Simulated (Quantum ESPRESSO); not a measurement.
# Ca: phonon dispersion

Calcium (Ca, space group Fm3̄m, No. 225); a = 5.453 Å. The plot shows phonons computed with PBEsol in Quantum ESPRESSO by density-functional perturbation theory on 4 × 4 × 4 wavevectors (a plane-wave cutoff of 925 eV and 12 × 12 × 12 k-points), at the computed lattice constants. The density of states beside it is slightly smoothed.

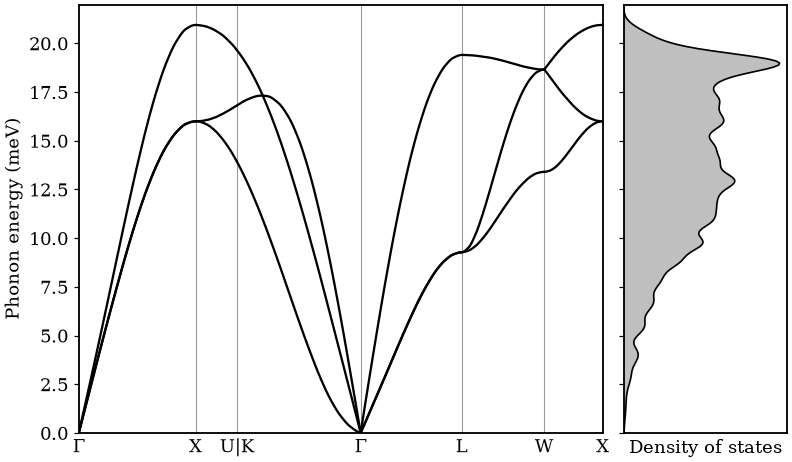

The highest frequency on these lines is 20.9 meV, at X. The slopes of the acoustic branches next to Γ give speeds of sound towards X of 3.1 km/s for the two transverse waves and 3.5 km/s for the longitudinal one. Along Γ–X, for example, the two lowest branches coincide: they are the transverse acoustic pair, which reaches 16.0 meV at X. With these modes the heat capacity at 300 K is 97 % of the Dulong–Petit value.

Measured cost of this study's runs, whether or not they are used above (PBEsol, Ca, 1 atom, k-mesh 12×12×12, cutoff 68 Ry, q-mesh 4×4×4), on shared hosts:

| program | run | hardware | wall time |
| --- | --- | --- | --- |
| Quantum ESPRESSO's ph.x | phonons by linear response | 4 MPI ranks of Intel Xeon at 2.70GHz | 54 min |
| Quantum ESPRESSO's matdyn.x | phonon dispersion | 1 thread of Intel Xeon at 2.70GHz | 0.7 s |

Each time is that of one step. Some steps read the files of earlier runs, which need not all be listed here.

[This study's Quantum ESPRESSO runs used version 7.5.]
